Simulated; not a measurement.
**GaO+ (singlet): PBE, BLYP, r2SCAN, B97M-V, PBE0, B3LYP, wB97M-V, B2PLYP over vertical gaps between states, def2-QZVPP**

Aim: run GaO+ (singlet) with these functionals over vertical gaps between states, and hold them against the top wave-function level at the same points.

The runs use an electronic-structure code, Gaussian basis; def2-QZVPP, all electrons in the functionals, frozen cores in the correlation of double hybrids and RPA.

Plan: PBE, BLYP, r2SCAN, B97M-V, PBE0, B3LYP, wB97M-V, B2PLYP, at charge 1, singlet; charge 1, triplet.

4 further runs of the same task are left out: 4 set aside as unsound or not needed.

## (1) The system

The geometry is a PBE0/def2-TZVP stationary point (not a proven minimum). No spin-orbit coupling is included. The filled d shell of Ga may be among the frozen orbitals whatever the setting's name suggests; the logs give the count.

2 atoms, charge 1, spin multiplicity 1.

Atoms are counted from 1 here; the program's logs count them from 0.

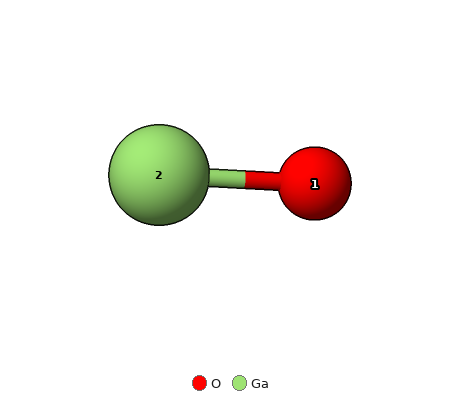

The geometry (oxygen red, gallium green); atoms are numbered from 1 in the order of the file.

No dispersion term is added; B97M-V, wB97M-V hold VV10 nonlocal correlation. B3LYP takes the VWN-RPA correlation.

The geometry shown and the zero of energy belong to the point charge 1, singlet. The yardstick, RCCSD(T), and other wave-function levels (R restricted, U unrestricted, valence and pair active spaces) come from earlier runs.

## (2) PBE, charge 1, singlet

The input, in.yaml:

```yaml
crystal:
  periodic: [false, false, false]
  atoms:
    - {symbol: O, position_ang: [0.000000, 0.000000, 0.000000]}
    - {symbol: Ga, position_ang: [0.000000, 0.000000, 1.671000]}
basis:
  gaussian: {orbitals: "def2-QZVPP.json"}
total_charge: 1
magnetization: {spin_polarized: true, initial_magnetization: 0}
hamiltonian: {xc: {name: PBE}}
output: {orbitals: {seedname: orbitals}}
```

Command:

```bash
dft run in.yaml --threads 1 --pin off --events-out ev --progress --plain --max-ram 2393MiB
```

Standard output:

```text
Functional definition: PBE
  name "PBE"
  cite "Perdew, Burke & Ernzerhof, Phys. Rev. Lett. 77, 3865 (1996) doi:10.1103/PhysRevLett.77.3865"
  parent pbe
  parameter kappa = 0.804
  parameter beta = 0.06672455060314922
  exchange = pbe_x(kappa = kappa, mu = beta*pi^2/3)
  correlation = pbe_c(beta = beta)
687 factors; their error is unknown
mean field evaluation 1: about -54360.4145 eV, gradient 1.1e2 eV
mean field evaluation 2: about -54055.1985 eV, gradient 1.9e2 eV
mean field evaluation 4: about -54398.2930 eV, gradient 4.6e1 eV
mean field evaluation 8: about -54404.8370 eV, gradient 1.2e1 eV
mean field evaluation 16: about -54405.4680 eV, gradient 1.8e-3 eV
mean field evaluation 32: about -54405.6282 eV, gradient 1.3e-1 eV
mean field evaluation 64: about -54405.4680 eV, gradient 5.3e-4 eV
mean field evaluation 96: about -54405.3701 eV, gradient 1.6e0 eV
mean field evaluation 128: about -54405.1922 eV, gradient 2.0e0 eV
mean field -54405.62830940 eV, -1999.3699629111 hartree, gradient 2.0e-5 eV, S^2 0.526535; 16 other end points of the search recorded, 0 dependent functions left out
reference -54405.62834260 eV, -1999.3699641310 hartree; 19, 19 occupied and 127, 127 virtual orbitals, 687 factors
Total energy: -54405.62834260 eV, -1999.3699641310 hartree
```

Run time: 22 s. Hardware: 1 thread of Arm Neoverse V2, shared host; peak memory 0.25 GiB.

From the report: ⟨S²⟩ of the determinant 0.527 (pure singlet: 0.00). The determinant is far from a pure spin state, so its energy mixes those of several spin states (harmless only where they are near-degenerate, as at dissociation).

## (3) PBE, charge 1, triplet

Edit in.yaml of step 2 so:

```diff
@@ -8,3 +8,3 @@
 total_charge: 1
-magnetization: {spin_polarized: true, initial_magnetization: 0}
+magnetization: {spin_polarized: true, initial_magnetization: 2}
 hamiltonian: {xc: {name: PBE}}
```

Launched as before.

Standard output:

```text
Functional definition: PBE
  name "PBE"
  cite "Perdew, Burke & Ernzerhof, Phys. Rev. Lett. 77, 3865 (1996) doi:10.1103/PhysRevLett.77.3865"
  parent pbe
  parameter kappa = 0.804
  parameter beta = 0.06672455060314922
  exchange = pbe_x(kappa = kappa, mu = beta*pi^2/3)
  correlation = pbe_c(beta = beta)
687 factors; their error is unknown
mean field evaluation 1: about -54381.1928 eV, gradient 8.7e1 eV
mean field evaluation 2: about -54187.7523 eV, gradient 1.7e2 eV
mean field evaluation 4: about -54404.6140 eV, gradient 1.6e1 eV
mean field evaluation 8: about -54405.5393 eV, gradient 5.9e-2 eV
mean field evaluation 16: about -54405.5306 eV, gradient 2.8e-5 eV
mean field -54405.53059651 eV, -1999.3663720285 hartree, gradient 2.8e-5 eV, S^2 2.004615; 1 other end points of the search recorded, 0 dependent functions left out
reference -54405.53063159 eV, -1999.3663733179 hartree; 20, 18 occupied and 126, 128 virtual orbitals, 687 factors
Total energy: -54405.53063159 eV, -1999.3663733179 hartree
```

It took 4.3 s on 1 thread of Arm Neoverse V2, shared host.

From the report: ⟨S²⟩ of the determinant 2.005 (pure triplet: 2.00).

From charge 1, singlet: +97.7 meV.

## (4) BLYP, charge 1, singlet

Edit in.yaml of step 3 so:

```diff
@@ -8,4 +8,3 @@
 total_charge: 1
-magnetization: {spin_polarized: true, initial_magnetization: 2}
-hamiltonian: {xc: {name: PBE}}
-output: {orbitals: {seedname: orbitals}}
+magnetization: {spin_polarized: true, initial_magnetization: 0}
+hamiltonian: {xc: {name: BLYP}}
```

Same command.

Standard output, cut to the lines that bear on the results:

```text
Functional definition: BLYP
  name "BLYP"
  cite "Becke, Phys. Rev. A 38, 3098 (1988) doi:10.1103/PhysRevA.38.3098"
  cite "Lee, Yang & Parr, Phys. Rev. B 37, 785 (1988) doi:10.1103/PhysRevB.37.785"
[...]
687 factors; their error is unknown
[...]
mean field -54417.72958804 eV, -1999.8146766984 hartree, gradient 9.7e-6 eV, S^2 0.540488; 15 other end points of the search recorded, 0 dependent functions left out
reference -54417.72982976 eV, -1999.8146855815 hartree; 19, 19 occupied and 127, 127 virtual orbitals, 687 factors
Total energy: -54417.72982976 eV, -1999.8146855815 hartree
```

Run time: 23 s. Hardware: 1 thread of Arm Neoverse V2, shared host; peak memory 0.25 GiB.

From the report: ⟨S²⟩ of the determinant 0.540 (pure singlet: 0.00). The determinant is far from a pure spin state, so its energy mixes those of several spin states (harmless only where they are near-degenerate, as at dissociation).

## (5) BLYP, charge 1, triplet

Edit in.yaml of step 4 so:

```diff
@@ -8,3 +8,3 @@
 total_charge: 1
-magnetization: {spin_polarized: true, initial_magnetization: 0}
+magnetization: {spin_polarized: true, initial_magnetization: 2}
 hamiltonian: {xc: {name: BLYP}}
```

The command is unchanged.

Standard output:

```text
Functional definition: BLYP
  name "BLYP"
  cite "Becke, Phys. Rev. A 38, 3098 (1988) doi:10.1103/PhysRevA.38.3098"
  cite "Lee, Yang & Parr, Phys. Rev. B 37, 785 (1988) doi:10.1103/PhysRevB.37.785"
  parameter beta = 0.0042
  parameter a = 0.04918
  parameter b = 0.132
  parameter c = 0.2533
  parameter d = 0.349
  exchange = b88_x(beta = beta)
  correlation = lyp_c(a = a, b = b, c = c, d = d)
687 factors; their error is unknown
mean field evaluation 1: about -54375.8232 eV, gradient 1.2e2 eV
mean field evaluation 2: about -54129.8183 eV, gradient 2.1e2 eV
mean field evaluation 4: about -54408.9332 eV, gradient 4.6e1 eV
mean field evaluation 8: about -54417.6014 eV, gradient 6.6e-2 eV
mean field evaluation 16: about -54417.5928 eV, gradient 1.5e-5 eV
mean field evaluation 32: about -54417.5928 eV, gradient 7.6e-2 eV
mean field -54417.59282089 eV, -1999.8096505984 hartree, gradient 1.5e-5 eV, S^2 2.004600; 3 other end points of the search recorded, 0 dependent functions left out
reference -54417.59306369 eV, -1999.8096595211 hartree; 20, 18 occupied and 126, 128 virtual orbitals, 687 factors
Total energy: -54417.59306369 eV, -1999.8096595211 hartree
```

Run time: 8.5 s. Hardware: 1 thread of Arm Neoverse V2, shared host.

From the report: ⟨S²⟩ of the determinant 2.005 (pure triplet: 2.00).

From charge 1, singlet: +136.8 meV.

## (6) r2SCAN, charge 1, singlet

Edit in.yaml of step 5 so:

```diff
@@ -8,3 +8,3 @@
 total_charge: 1
-magnetization: {spin_polarized: true, initial_magnetization: 2}
-hamiltonian: {xc: {name: BLYP}}
+magnetization: {spin_polarized: true, initial_magnetization: 0}
+hamiltonian: {xc: {name: r2SCAN}}
```

Launched as before.

Standard output, cut to the lines that bear on the results:

```text
Functional definition: r2SCAN
  name "r2SCAN"
  cite "Furness, Kaplan, Ning, Perdew & Sun, J. Phys. Chem. Lett. 11, 8208 (2020) doi:10.1021/acs.jpclett.0c02405"
  cite "Furness, Kaplan, Ning, Perdew & Sun, J. Phys. Chem. Lett. 11, 9248 (2020) doi:10.1021/acs.jpclett.0c03077"
  parent r2scan
[...]
687 factors; their error is unknown
[...]
mean field -54414.03418634 eV, -1999.6788731908 hartree, gradient 2.2e-6 eV, S^2 0.989367; 19 other end points of the search recorded, 0 dependent functions left out
reference -54414.03419786 eV, -1999.6788736144 hartree; 19, 19 occupied and 127, 127 virtual orbitals, 687 factors
Total energy: -54414.03419786 eV, -1999.6788736144 hartree
```

Run time: 1.7 min. Hardware: 1 thread of Arm Neoverse V2, shared host; peak memory 0.31 GiB.

From the report: ⟨S²⟩ of the determinant 0.989 (pure singlet: 0.00). The determinant is far from a pure spin state, so its energy mixes those of several spin states (harmless only where they are near-degenerate, as at dissociation).

## (7) r2SCAN, charge 1, triplet

Edit in.yaml of step 6 so:

```diff
@@ -8,3 +8,3 @@
 total_charge: 1
-magnetization: {spin_polarized: true, initial_magnetization: 0}
+magnetization: {spin_polarized: true, initial_magnetization: 2}
 hamiltonian: {xc: {name: r2SCAN}}
```

Launched as before.

Standard output:

```text
Functional definition: r2SCAN
  name "r2SCAN"
  cite "Furness, Kaplan, Ning, Perdew & Sun, J. Phys. Chem. Lett. 11, 8208 (2020) doi:10.1021/acs.jpclett.0c02405"
  cite "Furness, Kaplan, Ning, Perdew & Sun, J. Phys. Chem. Lett. 11, 9248 (2020) doi:10.1021/acs.jpclett.0c03077"
  parent r2scan
  parameter k0 = 0.174
  parameter k1 = 0.065
  parameter a1 = 4.9479
  exchange = r2scan_x(k0 = k0, k1 = k1, a1 = a1)
  correlation = r2scan_c
687 factors; their error is unknown
mean field evaluation 1: about -54395.6830 eV, gradient 7.4e1 eV
mean field evaluation 2: about -54231.1210 eV, gradient 1.5e2 eV
mean field evaluation 4: about -54414.1718 eV, gradient 4.3e0 eV
mean field evaluation 8: about -54414.2329 eV, gradient 6.8e-2 eV
mean field evaluation 16: about -54414.2245 eV, gradient 3.3e-5 eV
mean field -54414.22452118 eV, -1999.6858678674 hartree, gradient 3.3e-5 eV, S^2 2.009552; 0 other end points of the search recorded, 0 dependent functions left out
reference -54414.22453279 eV, -1999.6858682939 hartree; 20, 18 occupied and 126, 128 virtual orbitals, 687 factors
Total energy: -54414.22453279 eV, -1999.6858682939 hartree
```

Wall time 7 s (1 thread of Arm Neoverse V2, shared host).

From the report: ⟨S²⟩ of the determinant 2.010 (pure triplet: 2.00).

From charge 1, singlet: -190.3 meV.

## (8) B97M-V, charge 1, singlet

Edit in.yaml of step 7 so:

```diff
@@ -8,3 +8,3 @@
 total_charge: 1
-magnetization: {spin_polarized: true, initial_magnetization: 2}
-hamiltonian: {xc: {name: r2SCAN}}
+magnetization: {spin_polarized: true, initial_magnetization: 0}
+hamiltonian: {xc: {name: B97M-V}}
```

The command is unchanged.

Standard output, cut to the lines that bear on the results:

```text
Functional definition: B97M-V
  name "B97M-V"
  cite "Mardirossian & Head-Gordon, J. Chem. Phys. 142, 074111 (2015) doi:10.1063/1.4907719"
  cite "Becke, J. Chem. Phys. 107, 8554 (1997) doi:10.1063/1.475007"
  cite "Vydrov & Van Voorhis, J. Chem. Phys. 133, 244103 (2010) doi:10.1063/1.3521275"
  # Of w^i u^j: cxij and so on, Table III.
[...]
  gx(w, u) = cx00 + cx01*u + cx02*u^2 + (cx10 + cx11*u)*w
  gss(w, u) = css00 + css02*u^2 + css10*w + (css32*w^3 + css42*w^4)*u^2
  gos(w, u) = cos00 + cos01*u + cos03*u^3 + cos10*w + cos32*w^3*u^2
[...]
      + integral(e_c_pw_mod_opposite_spin*gos(b97_w_opposite, b97_u_opposite)) + vv10(b, c)
687 factors; their error is unknown
[...]
mean field -54404.54255767 eV, -1999.3300622710 hartree, gradient 8.8e-6 eV, S^2 0.634161; 17 other end points of the search recorded, 0 dependent functions left out
reference -54404.54260609 eV, -1999.3300640502 hartree; 19, 19 occupied and 127, 127 virtual orbitals, 687 factors
Total energy: -54404.54260609 eV, -1999.3300640502 hartree
```

Wall time 1.7 min (1 thread of Arm Neoverse V2, shared host); peak memory 0.37 GiB.

From the report: ⟨S²⟩ of the determinant 0.634 (pure singlet: 0.00). The determinant is far from a pure spin state, so its energy mixes those of several spin states (harmless only where they are near-degenerate, as at dissociation).

## (9) B97M-V, charge 1, triplet

Edit in.yaml of step 8 so:

```diff
@@ -8,3 +8,3 @@
 total_charge: 1
-magnetization: {spin_polarized: true, initial_magnetization: 0}
+magnetization: {spin_polarized: true, initial_magnetization: 2}
 hamiltonian: {xc: {name: B97M-V}}
```

Launched as before.

Standard output, cut to the lines that bear on the results:

```text
Functional definition: B97M-V
  name "B97M-V"
  cite "Mardirossian & Head-Gordon, J. Chem. Phys. 142, 074111 (2015) doi:10.1063/1.4907719"
  cite "Becke, J. Chem. Phys. 107, 8554 (1997) doi:10.1063/1.475007"
  cite "Vydrov & Van Voorhis, J. Chem. Phys. 133, 244103 (2010) doi:10.1063/1.3521275"
  # Of w^i u^j: cxij and so on, Table III.
[...]
  gx(w, u) = cx00 + cx01*u + cx02*u^2 + (cx10 + cx11*u)*w
  gss(w, u) = css00 + css02*u^2 + css10*w + (css32*w^3 + css42*w^4)*u^2
  gos(w, u) = cos00 + cos01*u + cos03*u^3 + cos10*w + cos32*w^3*u^2
[...]
      + integral(e_c_pw_mod_opposite_spin*gos(b97_w_opposite, b97_u_opposite)) + vv10(b, c)
687 factors; their error is unknown
[...]
mean field -54404.72536164 eV, -1999.3367801931 hartree, gradient 5.0e-5 eV, S^2 2.007811; 0 other end points of the search recorded, 0 dependent functions left out
reference -54404.72541295 eV, -1999.3367820786 hartree; 20, 18 occupied and 126, 128 virtual orbitals, 687 factors
Total energy: -54404.72541295 eV, -1999.3367820786 hartree
```

It took 11 s on 1 thread of Arm Neoverse V2, shared host; peak memory 0.28 GiB.

From the report: ⟨S²⟩ of the determinant 2.008 (pure triplet: 2.00).

From charge 1, singlet: -182.8 meV.

## (10) PBE0, charge 1, singlet

Edit in.yaml of step 9 so:

```diff
@@ -8,3 +8,4 @@
 total_charge: 1
-magnetization: {spin_polarized: true, initial_magnetization: 2}
-hamiltonian: {xc: {name: B97M-V}}
+magnetization: {spin_polarized: true, initial_magnetization: 0}
+hamiltonian: {xc: {name: PBE0}}
+output: {orbitals: {seedname: orbitals}}
```

Launched as before.

Standard output, cut to the lines that bear on the results:

```text
Functional definition: PBE0
  name "PBE0"
  cite "Adamo & Barone, J. Chem. Phys. 110, 6158 (1999) doi:10.1063/1.478522"
  cite "Perdew, Burke & Ernzerhof, Phys. Rev. Lett. 77, 3865 (1996) doi:10.1103/PhysRevLett.77.3865"
  parent pbe
[...]
754 factors; their error is unknown
[...]
mean field -54406.27055542 eV, -1999.3935650172 hartree, gradient 3.1e-6 eV, S^2 1.006689; 6 other end points of the search recorded, 0 dependent functions left out
reference -54406.27058151 eV, -1999.3935659759 hartree; 19, 19 occupied and 127, 127 virtual orbitals, 754 factors
Total energy: -54406.27058151 eV, -1999.3935659759 hartree
```

Wall time 29 s (1 thread of Arm Neoverse V2, shared host); peak memory 0.38 GiB.

From the report: ⟨S²⟩ of the determinant 1.007 (pure singlet: 0.00). The determinant is far from a pure spin state, so its energy mixes those of several spin states (harmless only where they are near-degenerate, as at dissociation).

## (11) PBE0, charge 1, triplet

Edit in.yaml of step 10 so:

```diff
@@ -8,3 +8,3 @@
 total_charge: 1
-magnetization: {spin_polarized: true, initial_magnetization: 0}
+magnetization: {spin_polarized: true, initial_magnetization: 2}
 hamiltonian: {xc: {name: PBE0}}
```

The command is unchanged.

Standard output:

```text
Functional definition: PBE0
  name "PBE0"
  cite "Adamo & Barone, J. Chem. Phys. 110, 6158 (1999) doi:10.1063/1.478522"
  cite "Perdew, Burke & Ernzerhof, Phys. Rev. Lett. 77, 3865 (1996) doi:10.1103/PhysRevLett.77.3865"
  parent pbe
  parameter a = 0.25
  parameter kappa = 0.804
  parameter beta = 0.06672455060314922
  exchange = (1 - a)*pbe_x(kappa = kappa, mu = beta*pi^2/3) + a*exact_x
  correlation = pbe_c(beta = beta)
754 factors; their error is unknown
mean field evaluation 1: about -54391.4314 eV, gradient 6.5e1 eV
mean field evaluation 2: about -54266.7963 eV, gradient 1.4e2 eV
mean field evaluation 4: about -54406.2594 eV, gradient 3.2e0 eV
mean field evaluation 8: about -54406.3126 eV, gradient 1.1e-1 eV
mean field evaluation 16: about -54406.4641 eV, gradient 3.5e-4 eV
mean field -54406.46408290 eV, -1999.4006770207 hartree, gradient 7.0e-6 eV, S^2 2.008495; 0 other end points of the search recorded, 0 dependent functions left out
reference -54406.46410882 eV, -1999.4006779733 hartree; 20, 18 occupied and 126, 128 virtual orbitals, 754 factors
Total energy: -54406.46410882 eV, -1999.4006779733 hartree
```

Run time: 4.1 s. Hardware: 1 thread of Arm Neoverse V2, shared host; peak memory 0.27 GiB.

From the report: ⟨S²⟩ of the determinant 2.008 (pure triplet: 2.00).

From charge 1, singlet: -193.5 meV.

## (12) B3LYP, charge 1, singlet

Edit in.yaml of step 11 so:

```diff
@@ -8,4 +8,3 @@
 total_charge: 1
-magnetization: {spin_polarized: true, initial_magnetization: 2}
-hamiltonian: {xc: {name: PBE0}}
-output: {orbitals: {seedname: orbitals}}
+magnetization: {spin_polarized: true, initial_magnetization: 0}
+hamiltonian: {xc: {name: B3LYP}}
```

The command is unchanged.

Standard output, cut to the lines that bear on the results:

```text
Functional definition: B3LYP
  name "B3LYP"
  cite "Stephens, Devlin, Chabalowski & Frisch, J. Phys. Chem. 98, 11623 (1994) doi:10.1021/j100096a001"
  cite "Becke, Phys. Rev. A 38, 3098 (1988) doi:10.1103/PhysRevA.38.3098"
  cite "Lee, Yang & Parr, Phys. Rev. B 37, 785 (1988) doi:10.1103/PhysRevB.37.785"
  cite "Vosko, Wilk & Nusair, Can. J. Phys. 58, 1200 (1980) doi:10.1139/p80-159"
[...]
749 factors; their error is unknown
[...]
mean field -54416.66992519 eV, -1999.7757348069 hartree, gradient 4.8e-6 eV, S^2 0.810326; 8 other end points of the search recorded, 0 dependent functions left out
reference -54416.67010465 eV, -1999.7757414021 hartree; 19, 19 occupied and 127, 127 virtual orbitals, 749 factors
Total energy: -54416.67010465 eV, -1999.7757414021 hartree
```

Wall time 38 s (1 thread of Arm Neoverse V2, shared host); peak memory 0.38 GiB.

From the report: ⟨S²⟩ of the determinant 0.810 (pure singlet: 0.00). The determinant is far from a pure spin state, so its energy mixes those of several spin states (harmless only where they are near-degenerate, as at dissociation).

## (13) B3LYP, charge 1, triplet

Edit in.yaml of step 12 so:

```diff
@@ -8,3 +8,3 @@
 total_charge: 1
-magnetization: {spin_polarized: true, initial_magnetization: 0}
+magnetization: {spin_polarized: true, initial_magnetization: 2}
 hamiltonian: {xc: {name: B3LYP}}
```

The command is unchanged.

Standard output, cut to the lines that bear on the results:

```text
Functional definition: B3LYP
  name "B3LYP"
  cite "Stephens, Devlin, Chabalowski & Frisch, J. Phys. Chem. 98, 11623 (1994) doi:10.1021/j100096a001"
  cite "Becke, Phys. Rev. A 38, 3098 (1988) doi:10.1103/PhysRevA.38.3098"
  cite "Lee, Yang & Parr, Phys. Rev. B 37, 785 (1988) doi:10.1103/PhysRevB.37.785"
  cite "Vosko, Wilk & Nusair, Can. J. Phys. 58, 1200 (1980) doi:10.1139/p80-159"
[...]
749 factors; their error is unknown
[...]
mean field -54416.85574198 eV, -1999.7825634483 hartree, gradient 3.9e-5 eV, S^2 2.007567; 0 other end points of the search recorded, 0 dependent functions left out
reference -54416.85592207 eV, -1999.7825700663 hartree; 20, 18 occupied and 126, 128 virtual orbitals, 749 factors
Total energy: -54416.85592207 eV, -1999.7825700663 hartree
```

Wall time 5 s (1 thread of Arm Neoverse V2, shared host); peak memory 0.27 GiB.

From the report: ⟨S²⟩ of the determinant 2.008 (pure triplet: 2.00).

From charge 1, singlet: -185.8 meV.

## (14) wB97M-V, charge 1, singlet

Edit in.yaml of step 13 so:

```diff
@@ -8,3 +8,4 @@
 total_charge: 1
-magnetization: {spin_polarized: true, initial_magnetization: 2}
-hamiltonian: {xc: {name: B3LYP}}
+magnetization: {spin_polarized: true, initial_magnetization: 0}
+hamiltonian: {xc: {name: wB97M-V}}
+output: {orbitals: {seedname: orbitals}}
```

Same command.

Standard output, cut to the lines that bear on the results:

```text
Functional definition: wB97M-V
  name "wB97M-V"
  cite "Mardirossian & Head-Gordon, J. Chem. Phys. 144, 214110 (2016) doi:10.1063/1.4952647"
  cite "Becke, J. Chem. Phys. 107, 8554 (1997) doi:10.1063/1.475007"
  cite "Vydrov & Van Voorhis, J. Chem. Phys. 133, 244103 (2010) doi:10.1063/1.3521275"
  # Of w^i u^j: cxij and so on, Table III.
[...]
  gx(w, u) = 1 - cx + cx01*u + cx10*w
  gss(w, u) = css00 + css04*u^4 + css10*w + css20*w^2 + css43*w^4*u^3
  gos(w, u) = cos00 + cos10*w + (cos20 + cos21*u)*w^2 + (cos60 + cos61*u)*w^6
[...]
      + integral(e_c_pw_mod_opposite_spin*gos(b97_w_opposite, b97_u_opposite)) + vv10(b, c)
749 factors; their error is unknown
120 factors; integrals over basis functions are off by at most 1.2e-4 eV
[...]
mean field -54411.89507992 eV, -1999.6002624801 hartree, gradient 3.6e-6 eV, S^2 1.005272; 5 other end points of the search recorded, 0 dependent functions left out
reference -54411.89511775 eV, -1999.6002638702 hartree; 19, 19 occupied and 127, 127 virtual orbitals, 749 factors
Total energy: -54411.89511775 eV, -1999.6002638702 hartree
```

It took 86 s on 1 thread of Arm Neoverse V2, shared host; peak memory 0.5 GiB.

From the report: ⟨S²⟩ of the determinant 1.005 (pure singlet: 0.00). The determinant is far from a pure spin state, so its energy mixes those of several spin states (harmless only where they are near-degenerate, as at dissociation).

(Continued in part 2 of 2.)
